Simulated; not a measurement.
# Cr_Si in SiC (P6_3mc): charge-transition levels and formation energies

Charge states of Cr_Si in SiC (P6_3mc), set against the band edges. Model: a cell of 108 host atoms with 1 Si taken out and 1 Cr put in.

Method: place-levels on r2SCAN runs: charge-transition levels and formation energies with image-charge correction and potential alignment at the atomic sites; PAW set soft_1.

Experimental background.

For SiC, 6H (bulk crystal, literature), “Charge spill-out and work function of few-layer graphene on SiC(0001)” (2018, arxiv:1806.04908) quotes earlier work: band gap (indirect gap, experimental literature value) 3.03 eV [Literature value cited in passing in the theory part; temperature and measurement method …].

This is a report of a sequence of runs, with most program output left out.

### 1. Starting point

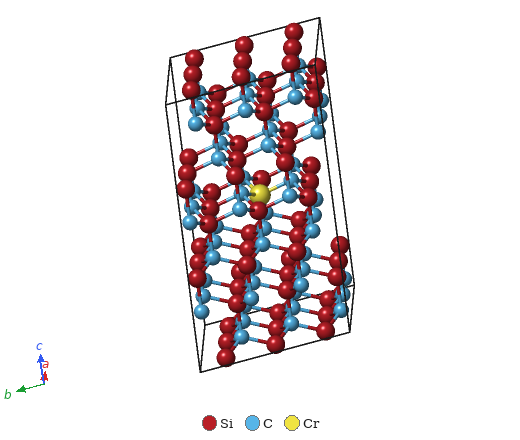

The cell as given, from a free direction (silicon red, carbon blue, chromium yellow). Some periodic images of atoms are drawn too.

The cell holds 108 atoms: 53 Si, 54 C and 1 Cr. Cell: a = 9.236 Å, b = 9.236 Å, c = 15.108 Å, α = 90.0°, β = 90.0°, γ = 120.0°. It derives from SiC (space group P6_3mc). Nearest the centre at fractional (0.667, 0.667, 0.500): Cr101 at 0.00 Å, C71 at 1.89 Å, C107 at 1.89 Å, C59 at 1.89 Å, C104 at 1.89 Å, Si77 at 3.08 Å, Si53 at 3.08 Å, Si5 at 3.08 Å.

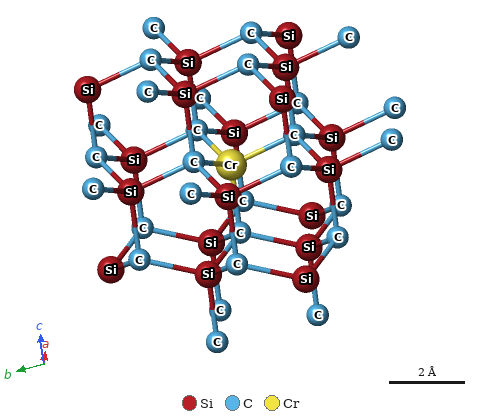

The atoms within 5 Å of the centre.

The host's dielectric constants go in as inputs: (7.09, 7.09, 7.35) for the electrons alone, (10.43, 10.43, 10.95) with the ions, computed on the host (DFPT, PBEsol, on the r2SCAN cell), and a cell off the functional's own equilibrium shifts the ionic part.

The cell's shortest repeat is 9.2 Å.

### 2. Charge states

Levels follow from differences of total energies between charge states, each relaxed by itself.

Random displacements of about 0.05 Å break the site symmetry at the start, so that the relaxation can reach a distorted minimum if there is one. Forces are taken at one point at (¼, ¼, ¼). The cell holds 1 electron more than the neutral one, with a uniform background that keeps it neutral on the whole. The electron count is odd, so at least one spin is unpaired; this run locks the moment at 1 μB.

The sampling was tested on the host first: at the k-points planned (1x1x1 shifted 0.25 0.25 0.25) its energy lies -0.041 eV an atom from the dense-mesh value, a large miss, so this sampling is coarse for the host.

One state's input; the others differ in charge, spin, start and seed, and in occupations where the table says so.

File qm1_M1.relax/input.yaml:

```yaml
crystal:
  lattice:
    - [3.07866498, 0.0, 0.0]
    - [-1.53933249, 2.66620208, 0.0]
    - [0.0, 0.0, 15.1078644]
  atoms:
    - { symbol: Si, position: [0.33333333, 0.66666667, 0.8329854] }
    - { symbol: Si, position: [0.66666667, 0.33333333, 0.3329854] }
    - { symbol: Si, position: [0.66666667, 0.33333333, 0.66650102] }
    - { symbol: Si, position: [0.33333333, 0.66666667, 0.16650102] }
    - { symbol: Si, position: [0.0, 0.0, 0.49972248] }
    - { symbol: Si, position: [0.0, 0.0, 0.99972248] }
    - { symbol: C, position: [0.0, 0.0, 0.87436694] }
    - { symbol: C, position: [0.0, 0.0, 0.37436694] }
    - { symbol: C, position: [0.33333333, 0.66666667, 0.70799668] }
    - { symbol: C, position: [0.66666667, 0.33333333, 0.20799668] }
    - { symbol: C, position: [0.66666667, 0.33333333, 0.54152848] }
    - { symbol: C, position: [0.33333333, 0.66666667, 0.04152848] }
  supercell: [3, 3, 1]
  defects: [{ substitution: { at: 100, symbol: Cr } }]
total_charge: -1
basis:
  ecutwfc: 500
  xc_grid: 2
hamiltonian:
  xc: r2scan
  pseudopotentials: { kind: paw, paw: { folder: soft_1 } }
kpoints:
  mp_grid: { grid: [1, 1, 1], shift: [0.25, 0.25, 0.25] }
magnetization:
  spin_polarized: true
  initial_magnetization: 1
  spin_locking: { lock_magnetization: hard }
scf:
  occupations: { method: fixed }
  max_iter: 60
output:
  forces: true
  charged_corrections:
    epsilon: [7.09, 7.09, 7.35]
    static_epsilon: [10.43, 10.43, 10.95]
relax:
  f_tol: 0.02
  max_steps: 80
  random_displacement: { amplitude: 0.05, seed: 210 }
checkpoint:
  write: "../qm1_M1.relax.run"
  compress: false
  write_wavefunctions: true
  write_every: 100000
```

Launch:

```console
$ dft run input.yaml --threads 4 --pin off --max-ram 15073MiB --backend cpu --events-out ev --progress --plain --runs-dir out
```

Defect states can disperse in a cell of this size, so the energy is taken again at a 2×2×2 shifted mesh, on the relaxed structure.

The run of this state that the levels use, under r2SCAN:

File qm1_M1.point/input.yaml:

```yaml
crystal:
  checkpoint: "../qm1_M1.relax.run"
  host: checkpoint
total_charge: -1
basis:
  ecutwfc: 500
  xc_grid: 2
hamiltonian:
  xc: r2scan
  pseudopotentials: { kind: paw, paw: { folder: soft_1 } }
kpoints:
  mp_grid: { grid: [2, 2, 2], shift: [0.5, 0.5, 0.5] }
magnetization:
  spin_polarized: true
  initial_magnetization: 1
  spin_locking: { lock_magnetization: hard }
scf:
  occupations: { method: fermi_dirac, width: 0.01 }
  max_iter: 60
output:
  forces: true
  eigenvalues: true
  charged_corrections:
    epsilon: [7.09, 7.09, 7.35]
    static_epsilon: [10.43, 10.43, 10.95]
    defect_position: [0.666667, 0.666667, 0.499722]
  eigenstates: { localisation: true }
  populations: true
  efg: {}
checkpoint:
  read: "../qm1_M1.relax.run"
  write: "../qm1_M1.point.run"
  compress: false
  write_wavefunctions: false
  write_every: 100000
```

Relaxations under r2SCAN at one point at (¼, ¼, ¼); times on 4 threads of Arm Neoverse V2, shared host:

| charge | moment (μB) | occupations | outcome | steps | largest displacement against the far atoms (Å) | time |
| --- | --- | --- | --- | --- | --- | --- |
| −1 | 1 | fixed | converged | 6 | 0.09 | 7.5 min |
| 0 | 0 | fixed | converged | 8 | 0.05 | 8.8 min |
| 0 | 2 | fixed | converged | 5 | 0.07 | 6.3 min |
| +1 | 1 | fixed | converged | 7 | 0.05 | 7.7 min |

Single points under r2SCAN at a 2×2×2 shifted mesh; times on 4 threads of Arm Neoverse V2, shared host:

| charge | moment (μB) | occupations | outcome | time |
| --- | --- | --- | --- | --- |
| −1 | 1 | fermi-dirac | converged | 27 min |
| 0 | 0 | fermi-dirac | converged | 3.9 min |
| 0 | 2 | fermi-dirac | converged | 7.4 min |
| +1 | 1 | fermi-dirac | converged | 7.8 min |

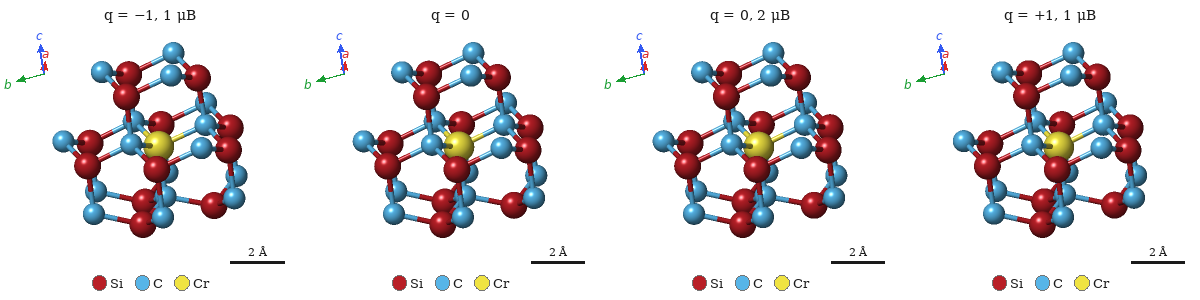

The structures near the centre after relaxation with r2SCAN, by charge.

Distances (Å) from Cr101 to the nearest atoms after relaxation with r2SCAN:

| charge | moment (μB) | 1. | 2. | 3. | 4. | 5. | 6. |
| --- | --- | --- | --- | --- | --- | --- | --- |
| −1 | 1 | C 1.94 | C 1.96 | C 1.96 | C 1.99 | Si 3.05 | Si 3.06 |
| 0 | 0 | C 1.91 | C 1.92 | C 1.92 | C 1.94 | Si 3.08 | Si 3.08 |
| 0 | 2 | C 1.93 | C 1.95 | C 1.95 | C 1.95 | Si 3.07 | Si 3.07 |
| +1 | 1 | C 1.89 | C 1.90 | C 1.90 | C 1.91 | Si 3.09 | Si 3.09 |

### 3. Placing the levels, r2SCAN

A charged cell interacts with its images and the background, and its potential has another zero than the host's. place-levels removes the first by a point-charge model, screened by the static dielectric constant since the ions have relaxed around the charge, and the second by comparing potentials at atoms far from the defect.

The host is a run of the defect-free crystal in the same cutoffs, grids and k-points, so that basis and sampling errors cancel in part in the differences. The host is run in a cell of 12 atoms on a matching mesh. Its band edges are searched through the zone by a band path, so the gap is smaller than, or equal to, that on the mesh. Chemical potentials are energies per atom of Si (diamond) and Cr (bcc, antiferromagnetic), run with the same functional and cutoff.

File levels.point.yaml:

```yaml
host:
  run: host.point.run
states: [qm1_M1.point.run, q0.point.run, q0_M2.point.run, qp1_M1.point.run]
geometry_from:
  qm1_M1.point.run: qm1_M1.relax.run
  q0.point.run: q0.relax.run
  q0_M2.point.run: q0_M2.relax.run
  qp1_M1.point.run: qp1_M1.relax.run
  host.point.run: host.relax.run
chemical_potentials:
  Si:
    energy: -639.06578
    dataset: <sha256 of the dataset>
  Cr:
    energy: -3382.701291
    dataset: "<sha256 of the dataset>"
epsilon: [7.09, 7.09, 7.35]
static_epsilon: [10.43, 10.43, 10.95]
vertical:
  - { from: qm1_M1.point.run, to: qm1_M1.point_neutral.run }
  - { from: qp1_M1.point.run, to: qp1_M1.point_neutral.run }
```

Launch:

```console
$ dft place-levels levels.point.yaml -- --threads 4 --pin off --max-ram 15073MiB
```

Elapsed: 0.47 s, on 4 threads of Arm Neoverse V2, shared host.

Levels between the charges placed, in eV above the valence top:

|  | gap (eV) | (+1/0) | (0/−1) |
| --- | --- | --- | --- |
| r2SCAN | 2.37 | 0.01 | 2.45 |

Corrections by state:

| charge | moment (μB) | image terms and alignment (eV) | band filling (eV) | ε used | over the lowest of its charge, as the program ranks them, band filling apart (eV) |
| --- | --- | --- | --- | --- | --- |
| +1 | 1.0 | 0.214 | - | principal values (10.43, 10.43, 10.95) | 0.000 |
| 0 | 2.0 | 0.000 | - | - | 0.000 |
| −1 | 1.0 | 0.068 | -0.105 | principal values (10.43, 10.43, 10.95) | 0.000 |
| 0 | 0.0 | 0.000 | - | - | 1.488 |

The charged structures listed were also run neutral, and place-levels reads from each pair, by the potential or the spins, how wide the charge is by which they differ; that can be the carrier of either run.

| charge | rms radius (Å) | spread where it is widest against the cell (Å) | wide from (Å) | reading |
| --- | --- | --- | --- | --- |
| +1 | 2.1 | 1.29 | 1.39 | narrow |
| −1 | 3.4 | 1.80 | 1.39 | wide |

The neutral runs of these pairs need not share the spin of the lowest neutral state, and very wide values only mean spread over the cell.

From the program's caveats on the states, each cut to its opening words:

- charge +1 (1 μB), 0 (2 μB), −1 (1 μB): flagged: stability check not made
- charge −1 (1 μB): it parts from the run at its places by a charge that spreads by about 1.8 Å along one vector (1.4 Å or more is wide), by its potential at epsilon [7.09, 7.09, [...]
- charge −1 (1 μB): a band-filling correction moves a carrier to the host's band edge, which changes its energy by -0.105 eV
- charge −1 (1 μB): the host's ions (past the first shell or, of a walk that freed a part, those that it held) aren't shown at rest: they stand up to 0.016 Å off their sites, 0.30 [...]
- charge −1 (1 μB): its moments are held at its close (magnetization.spin_locking), by a field of 0.052 eV a Bohr magneton, and its energy and levels are of the state that this [...]
- charge −1 (1 μB): flagged: look outside group

The host's formation energy from the elements is -0.356 eV per atom; it sets how far the chemical potentials can move.

Formation energies (eV), C-rich (Δμ(C) = 0.00 eV, Δμ(Si) = -0.71 eV, Δμ(Cr) = 0.00 eV):

| charge | Fermi level at the valence top | at the conduction bottom |
| --- | --- | --- |
| +1 | 1.71 | 4.08 |
| 0 | 1.72 | 1.72 |
| −1 | 4.17 | 1.81 |

Formation energies (eV), Si-rich (Δμ(Si) = 0.00 eV, Δμ(C) = -0.71 eV, Δμ(Cr) = 0.00 eV):

| charge | Fermi level at the valence top | at the conduction bottom |
| --- | --- | --- |
| +1 | 2.42 | 4.79 |
| 0 | 2.43 | 2.43 |
| −1 | 4.89 | 2.52 |

### 4. The same at the relaxations' own k-points

The relaxations' own energies give the levels at their sampling, for comparison.

File levels.relax_mesh.yaml:

```yaml
host:
  run: host.relax.run
states: [qm1_M1.relax.run, q0.relax.run, q0_M2.relax.run, qp1_M1.relax.run]
chemical_potentials:
  Si:
    energy: -639.06578
    dataset: <sha256 of the dataset>
  Cr:
    energy: -3382.701291
    dataset: "<sha256 of the dataset>"
```

Launch:

```console
$ dft place-levels levels.relax_mesh.yaml -- --threads 4 --pin off --max-ram 15073MiB
```

Elapsed: 0.15 s, on 4 threads.

Levels between neighbouring charges, in eV above the valence top:

|  | gap (eV) | (+1/0) | (0/−1) |
| --- | --- | --- | --- |
| one point at (¼, ¼, ¼) | 2.38 | 0.08 | 2.47 |
| a 2×2×2 shifted mesh | 2.37 | 0.01 | 2.45 |

Going from one point at (¼, ¼, ¼) to a 2×2×2 shifted mesh moves the levels that carry no band-filling term by up to 0.07 eV and formation energies against the elements by up to 0.35 eV; band-filling terms, which differ between samplings, are in these energies.

### 5. Results

```
gap of the host                                                          : 2.37 eV (r2SCAN)
level (plus 1/0)                                                         : 0.01 eV above the valence top
level (0/minus 1)                                                        : 2.45 eV above the valence top, past the conduction bottom (2.56 eV above the valence top without the band-filling term)
lowest of the charges placed, just above the valence top (0.02 eV)       : 0
lowest of the charges placed, just below the conduction bottom (0.02 eV) : 0
lowest formation energy at mid-gap of the charges run, C-rich            : 1.72 eV
lowest formation energy at mid-gap of the charges run, Si-rich           : 2.43 eV
```

What this shows: Of the charges placed (−1, 0 and +1), 0 is the lowest from 0.02 eV above the valence top to 0.02 eV below the conduction bottom, a gap of 2.37 eV. (+1/0) lies 0.01 eV from a band edge, less than the doubt on such levels. States placed: +1 at 1 μB; 0 at 2 μB and 0 μB; −1 at 1 μB. Other spin states or structures, where not listed, weren't placed. The program finds carriers beyond a band edge of the host and adds a band-filling term at charge −1 (-0.10 eV); steps to such a charge show no bound level, and a defect level inside a band would be read the same way. Cr is taken at its element; compounds, which aren't counted here, bound the chemical potentials and would shift these formation energies. Going from one point at (¼, ¼, ¼) to a 2×2×2 shifted mesh moves the levels that carry no band-filling term by up to 0.07 eV and formation energies against the elements by up to 0.35 eV; band-filling terms, which differ between samplings, are in these energies. Keep in mind: r2SCAN makes the gap too small and tends to spread out bound carriers; force components of up to 0.35 eV/Å remain in a run at the final settings.

Calculation against experiment:

| quantity | measured | r2SCAN |
| --- | --- | --- |
| band gap (least gap of the host) (eV) | 3.03 | 2.37 (-0.66 eV) |

Measured values from arxiv:1806.04908 (2018).

Verdict: The band gap is off by -0.66 eV: a clear miss. Local and semilocal functionals usually give gaps below the measured ones. Zero-point and thermal motion shift the measured gap.

[Logs are printed without paths, hosts, clocks, repeated set-up lines and the standing remarks that a program may print on its own settings, such as how far it seeks lower states.]

[Hosts, paths, dates, database ids (printed as entryN), source tags and the programs' standing remarks are cut or masked in the printed files.]

[Where a table of states has a column of steps, it counts the stored structures, which are thinned; the runs took as many ionic steps or more.]

[A defect's name tells the site on which it was built; relaxed atoms can leave that site.]

[For some hosts the program warned that the k-mesh of the response run may be too coarse for force constants and the static dielectric constant; such warnings are not shown here.]
